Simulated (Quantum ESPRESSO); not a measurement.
# Band structure of RbCl

RbCl (space group Pm3̄m, No. 221), with a = 3.936 Å. The plot shows bands calculated in Quantum ESPRESSO with the LDA functional (a plane-wave cutoff of 653 eV). Dots are the computed points. Zero is the top of the valence band.

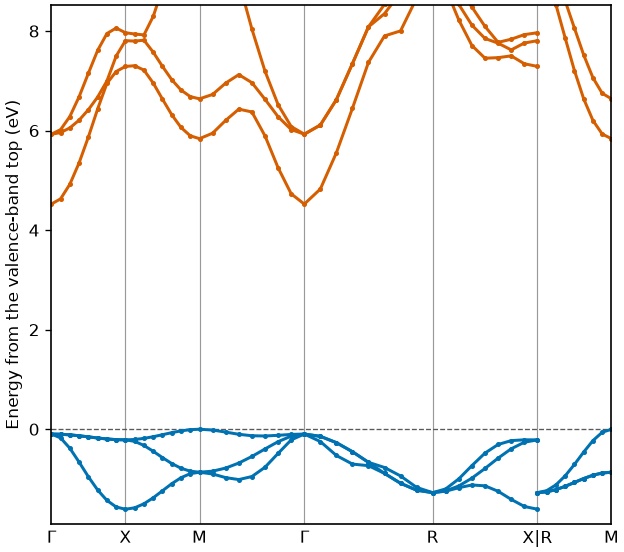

On the lines shown, the highest filled state is at M, the lowest empty one at Γ. That makes an indirect gap of 4.52 eV. Vertical transitions start at 4.62 eV, at Γ. The uppermost set of filled bands, three in number, spans 1.6 eV on these lines. LDA as a rule gives too small a gap, so the measured one is probably larger. This is not the usual form of RbCl, which has the space group Fm3̄m.

Wall times in the study that this comes from, which may hold more runs than are used here (Quantum ESPRESSO's pw.x, LDA, RbCl, 2 atoms, cutoff 48 Ry), all on 4 MPI ranks of Arm Neoverse V1, shared host:

| run | k-mesh | wall time |
| --- | --- | --- |
| SCF | 6×6×6 | 3.1 s |
| bands at fixed density | – | 2.9 s |

Each time is that of one step. Some steps read the files of earlier runs, which need not all be listed here.

[This study's Quantum ESPRESSO runs used version 7.5.]
